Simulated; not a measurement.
# Density of states of YCu

YCu in the cubic space group Pm3̄m, a = 3.458 Å. An LDA calculation by the program (a plane-wave cutoff of 420 eV and 12 × 12 × 12 k-points); the density of states was taken on 16 × 16 × 16 k-points. Zero is the Fermi level.

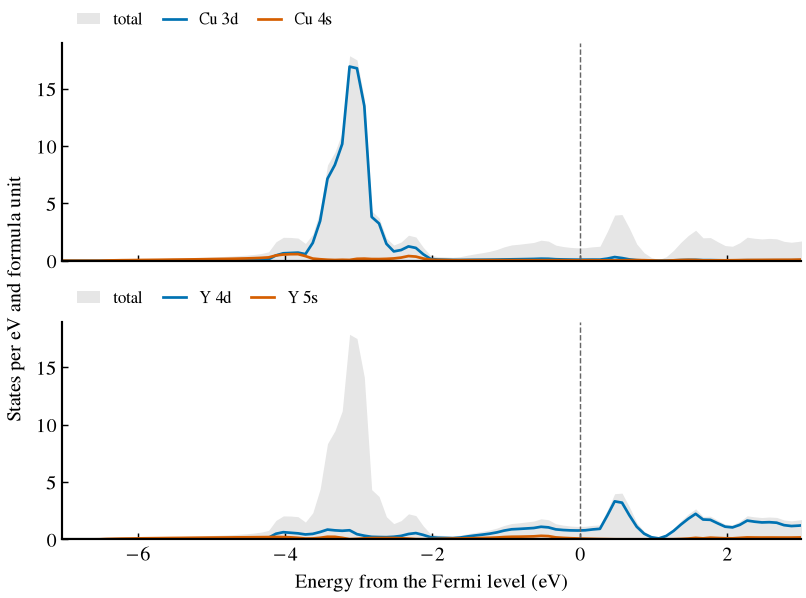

At the Fermi level lie 1.1 states per eV and formula unit, mostly Y 4d (68 %). From the Fermi level filled states run without a break down to −6.4 eV; the lowest 1 eV of this range is a mix of Y 5s (54 %) and Cu 4s (42 %). In the bands from −6.4 to 0 eV the Cu 3d states hold 9.7 electrons per atom, on average at −3.1 eV. The tallest filled peak in the plot stands near −3.1 eV and is almost purely Cu 3d (93 %).

Whether YCu takes this structure at room conditions isn't tested here.

Run time: 2.7 s on 8 threads of Intel Xeon at 2.60GHz (Ice Lake), shared host (SCF and DOS, LDA, YCu, 2 atoms, k-mesh 12×12×12, cutoff 420 eV, dense mesh 16×16×16).
